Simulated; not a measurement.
# C₂H₅FZn: geometry relaxation

The run: geometry relaxation of C₂H₅FZn, SMILES [CH3][Zn][CH2]F. Method and program: RKS PBE0-D4/def2-TZVP.

The geometry: PBE-D4/def2-SVP start. Figures and captions count atoms from 1; the log counts them from 0 in places.

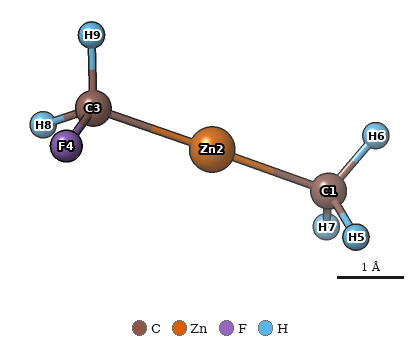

**Figure 1.** The input geometry (ball-and-stick view, seen at a tilt; atoms are numbered from 1 in the order of the input). Sticks mark near contacts. Bond lengths as drawn: C–F 1.40 Å, C–H 1.11 to 1.12 Å and C–Zn 1.94 to 1.98 Å.

The input:
```yaml
crystal:
  periodic: [false, false, false]
  atoms:
    - {symbol: C, position_ang: [-0.619629, 1.545411, -1.049378]}
    - {symbol: Zn, position_ang: [-0.010608, 0.033735, 0.011267]}
    - {symbol: C, position_ang: [0.610164, -1.518578, 1.075316]}
    - {symbol: F, position_ang: [1.370268, -2.409876, 0.305543]}
    - {symbol: H, position_ang: [-0.250724, 1.475690, -2.094044]}
    - {symbol: H, position_ang: [-0.258866, 2.507792, -0.630387]}
    - {symbol: H, position_ang: [-1.728047, 1.590563, -1.088425]}
    - {symbol: H, position_ang: [-0.253382, -2.079108, 1.507932]}
    - {symbol: H, position_ang: [1.229324, -1.191827, 1.945175]}
basis:
  gaussian: {orbitals: def2-TZVP}
hamiltonian: {xc: pbe0, dispersion: d4}
relax: {f_tol: 0.005, max_steps: 150}
```

Launched with:
```bash
dft run in.yaml --threads 4 --pin off --events-out ev --progress --plain --max-ram 10444MiB
```

What the program printed:
```
Functional definition: PBE0
  name "PBE0"
  cite "Adamo & Barone, J. Chem. Phys. 110, 6158 (1999) doi:10.1063/1.478522"
  cite "Perdew, Burke & Ernzerhof, Phys. Rev. Lett. 77, 3865 (1996) doi:10.1103/PhysRevLett.77.3865"
  parent pbe
  parameter a = 0.25
  parameter kappa = 0.804
  parameter beta = 0.06672455060314922
  exchange = (1 - a)*pbe_x(kappa = kappa, mu = beta*pi^2/3) + a*exact_x
  correlation = pbe_c(beta = beta)
1277 factors; their error is unknown
mean field evaluation 1: about -53272.0267 eV, gradient 7.1e1 eV
mean field evaluation 2: about -53265.1956 eV, gradient 1.0e2 eV
mean field evaluation 4: about -53281.4147 eV, gradient 4.2e0 eV
mean field evaluation 8: about -53281.5298 eV, gradient 3.4e-1 eV
mean field evaluation 16: about -53281.5299 eV, gradient 4.1e-5 eV
mean field -53281.52990093 eV, -1958.0601083412 hartree, gradient 4.1e-5 eV, S^2 0.000000; 0 other end points of the search recorded, 0 dependent functions left out
the calculation of the forces begins
reference -53281.52993391 eV, -1958.0601095532 hartree; 28, 28 occupied and 143, 143 virtual orbitals, 1277 factors
relax step   1: F+E_penalty+E_count = -53281.62901794 eV  Δ(F+E_penalty+E_count) = +0.000e0 eV  max|allowed force component| = 6.926e-1 eV/Å  Δτ_max = 0.0000 Å  (28 SCF iters, accepted)
these checks for a lower state are left out or cut short: starts, cluster_reference, orbital_swaps, neighbouring_geometries, increment
1277 factors; their error is unknown
mean field -53281.55961903 eV, -1958.0612004610 hartree, gradient 1.7e-5 eV, S^2 0.000000; 0 other end points of the search recorded, 0 dependent functions left out
the calculation of the forces begins
reference -53281.55965194 eV, -1958.0612016704 hartree; 28, 28 occupied and 143, 143 virtual orbitals, 1277 factors
relax step   2: F+E_penalty+E_count = -53281.65881803 eV  Δ(F+E_penalty+E_count) = -2.980e-2 eV  max|allowed force component| = 3.143e-1 eV/Å  Δτ_max = 0.0285 Å  (31 SCF iters, accepted)
these checks for a lower state are left out or cut short: starts, cluster_reference, orbital_swaps, neighbouring_geometries, increment
1277 factors; their error is unknown
mean field -53281.56303055 eV, -1958.0613258320 hartree, gradient 1.6e-5 eV, S^2 0.000000; 0 other end points of the search recorded, 0 dependent functions left out
the calculation of the forces begins
reference -53281.56306339 eV, -1958.0613270392 hartree; 28, 28 occupied and 143, 143 virtual orbitals, 1277 factors
relax step   3: F+E_penalty+E_count = -53281.66233374 eV  Δ(F+E_penalty+E_count) = -3.516e-3 eV  max|allowed force component| = 6.424e-2 eV/Å  Δτ_max = 0.0162 Å  (32 SCF iters, accepted)
these checks for a lower state are left out or cut short: starts, cluster_reference, orbital_swaps, neighbouring_geometries, increment
1277 factors; their error is unknown
mean field evaluation 32: about -53281.4762 eV, gradient 2.6e-3 eV
mean field -53281.56304297 eV, -1958.0613262884 hartree, gradient 1.6e-5 eV, S^2 0.000000; 0 other end points of the search recorded, 0 dependent functions left out
the calculation of the forces begins
reference -53281.56307581 eV, -1958.0613274954 hartree; 28, 28 occupied and 143, 143 virtual orbitals, 1277 factors
relax step   4: F+E_penalty+E_count = -53281.66235641 eV  Δ(F+E_penalty+E_count) = -2.267e-5 eV  max|allowed force component| = 1.121e-1 eV/Å  Δτ_max = 0.0111 Å  (32 SCF iters, accepted)
these checks for a lower state are left out or cut short: starts, cluster_reference, orbital_swaps, neighbouring_geometries, increment
1277 factors; their error is unknown
mean field -53281.56333238 eV, -1958.0613369242 hartree, gradient 1.6e-5 eV, S^2 0.000000; 0 other end points of the search recorded, 0 dependent functions left out
the calculation of the forces begins
reference -53281.56336525 eV, -1958.0613381323 hartree; 28, 28 occupied and 143, 143 virtual orbitals, 1277 factors
relax step   5: F+E_penalty+E_count = -53281.66269605 eV  Δ(F+E_penalty+E_count) = -3.396e-4 eV  max|allowed force component| = 2.839e-2 eV/Å  Δτ_max = 0.0157 Å  (32 SCF iters, accepted)
these checks for a lower state are left out or cut short: starts, cluster_reference, orbital_swaps, neighbouring_geometries, increment
1277 factors; their error is unknown
mean field -53281.56338332 eV, -1958.0613387962 hartree, gradient 1.6e-5 eV, S^2 0.000000; 0 other end points of the search recorded, 0 dependent functions left out
the calculation of the forces begins
reference -53281.56341619 eV, -1958.0613400042 hartree; 28, 28 occupied and 143, 143 virtual orbitals, 1277 factors
relax step   6: F+E_penalty+E_count = -53281.66273118 eV  Δ(F+E_penalty+E_count) = -3.514e-5 eV  max|allowed force component| = 2.130e-3 eV/Å  Δτ_max = 0.0042 Å  (32 SCF iters, accepted)
1277 factors; their error is unknown
mean field evaluation 64: about -53281.4762 eV, gradient 4.2e-1 eV
```

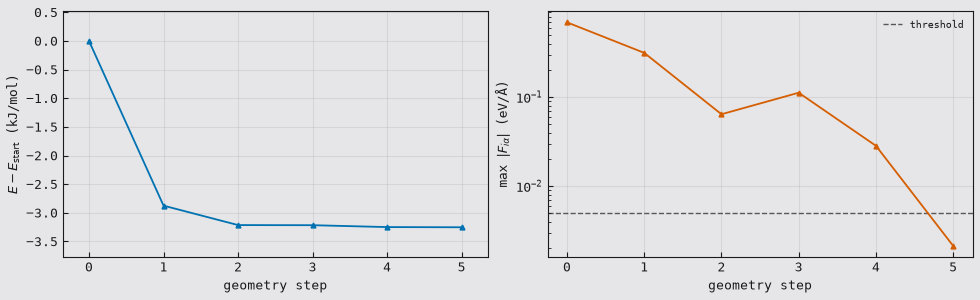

**Figure 2.** Progress of the relaxation, step by step (the first geometry is step 0 here and step 1 in the log).

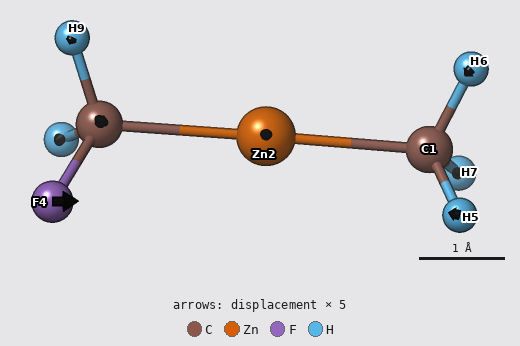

**Figure 3.** The starting structure with the displacements as black arrows, magnified 5 times (ball-and-stick view, seen at a tilt). The two geometries are laid on each other by the best rigid fit. Over 5 geometry steps the energy falls by 3.25 kJ/mol. The largest force component goes from 0.69 to 0.0021 eV/Å. The atom that moves furthest after the best rigid fit is F4 (0.064 Å). By element the largest moves are F 0.064 Å, C 0.032 Å, H 0.030 Å, Zn 0.022 Å. Among the contacts that change: C3–H8 1.117 → 1.095 Å, C1–H5 1.110 → 1.093 Å, Zn2–C3 1.982 → 1.972 Å, C1–Zn2 1.944 → 1.939 Å. Among the angles that change: Zn2–C3–F4 111.9° → 109.3°. (Atoms are counted from 1 in the order of the input.)

```
mean field -53281.56338332 eV, -1958.0613387962 hartree, gradient 1.6e-5 eV, S^2 0.000000; 1 other end points of the search recorded, 0 dependent functions left out
the calculation of the forces begins
reference -53281.56341619 eV, -1958.0613400042 hartree; 28, 28 occupied and 143, 143 virtual orbitals, 1277 factors
Total energy: -53281.66276405 eV, -1958.0649909708 hartree
Atom 0 at    -0.616732     1.539701    -1.050127 Å, force     0.000106    -0.000472     0.000725 eV/Å
Atom 1 at    -0.025257     0.039456     0.025964 Å, force    -0.000230     0.000306     0.000137 eV/Å
Atom 2 at     0.592087    -1.499401     1.093389 Å, force     0.000793    -0.002130     0.001338 eV/Å
Atom 3 at     1.348350    -2.356274     0.277102 Å, force     0.000738    -0.000766    -0.000902 eV/Å
Atom 4 at    -0.243606     1.455211    -2.074001 Å, force     0.000173    -0.000197    -0.000197 eV/Å
Atom 5 at    -0.255495     2.485194    -0.637555 Å, force     0.000088     0.000410     0.000042 eV/Å
Atom 6 at    -1.707918     1.586169    -1.092653 Å, force    -0.000386     0.000094    -0.000061 eV/Å
Atom 7 at    -0.232827    -2.089863     1.506556 Å, force    -0.000640     0.001343    -0.000560 eV/Å
Atom 8 at     1.229897    -1.206392     1.934325 Å, force    -0.000642     0.001413    -0.000523 eV/Å
Dipole moment:    -0.214332     0.274536     0.165902 e Å
```

Trajectory as extended XYZ (Å, eV, eV/Å), 6 frames, from step=1 to step=6:
```
9
Properties=species:S:1:pos:R:3:forces:R:3 step=1 energy=-53281.62902
C    -0.6196    1.5454   -1.0494   -0.1677   0.4021  -0.2692
Zn   -0.0106    0.0337    0.0113    0.0522  -0.0612  -0.0700
C     0.6102   -1.5186    1.0753   -0.2335   0.0460   0.6926
F     1.3703   -2.4099    0.3055   -0.1162   0.1328   0.1276
H    -0.2507    1.4757   -2.0940   -0.1693   0.0191   0.5085
H    -0.2589    2.5078   -0.6304   -0.1705  -0.4672  -0.1930
H    -1.7280    1.5906   -1.0884    0.5334  -0.0267   0.0258
H    -0.2534   -2.0791    1.5079    0.5272   0.2103  -0.2949
H     1.2293   -1.1918    1.9452   -0.2556  -0.2552  -0.5274
9
Properties=species:S:1:pos:R:3:forces:R:3 step=2 energy=-53281.65882
C    -0.6186    1.5433   -1.0494   -0.0442   0.1256  -0.1119
Zn   -0.0115    0.0330    0.0072   -0.0004  -0.0150   0.0199
C     0.6001   -1.5072    1.0842   -0.1196   0.0417   0.3143
F     1.3572   -2.3849    0.3012    0.0414  -0.0400  -0.0587
H    -0.2514    1.4712   -2.0816   -0.0483   0.0053   0.1449
H    -0.2599    2.4939   -0.6338   -0.0405  -0.1443  -0.0431
H    -1.7148    1.5883   -1.0883    0.1545  -0.0221   0.0167
H    -0.2404   -2.0828    1.5062    0.1579   0.1013  -0.1037
H     1.2278   -1.2011    1.9374   -0.1007  -0.0524  -0.1785
9
Properties=species:S:1:pos:R:3:forces:R:3 step=3 energy=-53281.66233
C    -0.6168    1.5401   -1.0498    0.0058  -0.0032  -0.0133
Zn   -0.0164    0.0345    0.0134    0.0004  -0.0041   0.0036
C     0.5958   -1.5023    1.0880   -0.0522   0.0642   0.0456
F     1.3525   -2.3721    0.2925    0.0409  -0.0439  -0.0493
H    -0.2496    1.4663   -2.0765    0.0050  -0.0056  -0.0045
H    -0.2574    2.4839   -0.6326    0.0058   0.0103   0.0094
H    -1.7080    1.5832   -1.0867   -0.0146  -0.0013   0.0024
H    -0.2370   -2.0801    1.5031   -0.0052  -0.0147   0.0003
H     1.2254   -1.1997    1.9316    0.0140  -0.0018   0.0057
9
Properties=species:S:1:pos:R:3:forces:R:3 step=4 energy=-53281.66236
C    -0.6172    1.5407   -1.0507    0.0012  -0.0125   0.0145
Zn   -0.0217    0.0373    0.0199   -0.0089   0.0176  -0.0094
C     0.5914   -1.4976    1.0924    0.0763  -0.1121  -0.0367
F     1.3512   -2.3650    0.2841   -0.0546   0.0744   0.0339
H    -0.2457    1.4596   -2.0751    0.0006   0.0035  -0.0084
H    -0.2563    2.4850   -0.6349    0.0002  -0.0006  -0.0029
H    -1.7086    1.5855   -1.0903    0.0040   0.0000  -0.0021
H    -0.2344   -2.0877    1.5048   -0.0011   0.0201   0.0075
H     1.2297   -1.2040    1.9328   -0.0179   0.0095   0.0037
9
Properties=species:S:1:pos:R:3:forces:R:3 step=5 energy=-53281.66270
C    -0.6165    1.5392   -1.0500   -0.0028   0.0040   0.0010
Zn   -0.0261    0.0400    0.0276    0.0024  -0.0069   0.0067
C     0.5921   -1.4998    1.0943   -0.0149   0.0284  -0.0074
F     1.3473   -2.3534    0.2742    0.0062  -0.0127   0.0047
H    -0.2427    1.4537   -2.0735    0.0003   0.0001  -0.0012
H    -0.2553    2.4850   -0.6379   -0.0005  -0.0005  -0.0010
H    -1.7077    1.5858   -1.0932    0.0010   0.0005  -0.0005
H    -0.2331   -2.0902    1.5069    0.0065  -0.0053  -0.0004
H     1.2304   -1.2065    1.9347    0.0019  -0.0076  -0.0018
9
Properties=species:S:1:pos:R:3:forces:R:3 step=6 energy=-53281.66273
C    -0.6167    1.5397   -1.0501    0.0001  -0.0005   0.0007
Zn   -0.0253    0.0395    0.0260   -0.0002   0.0003   0.0001
C     0.5921   -1.4994    1.0934    0.0008  -0.0021   0.0013
F     1.3483   -2.3563    0.2771    0.0007  -0.0008  -0.0009
H    -0.2436    1.4552   -2.0740    0.0002  -0.0002  -0.0002
H    -0.2555    2.4852   -0.6376    0.0001   0.0004   0.0000
H    -1.7079    1.5862   -1.0927   -0.0004   0.0001  -0.0001
H    -0.2328   -2.0899    1.5066   -0.0006   0.0013  -0.0006
H     1.2299   -1.2064    1.9343   -0.0006   0.0014  -0.0005
```

Summary:

- outcome: converged
- total energy: −53281.6628 eV
- mean-field energy: −53281.5634 eV
- dispersion energy: −0.0993 eV
- SCF solution under orbital rotations: stable
- largest force (length of the vector) at the end: 0.003 eV/Å
- dipole moment: 1.85 D
- hardware: 4 threads of Intel Xeon, 163 GiB of memory available, shared host
- wall time: 12 s (CPU time 41 s)
- peak memory: 0.43 GiB
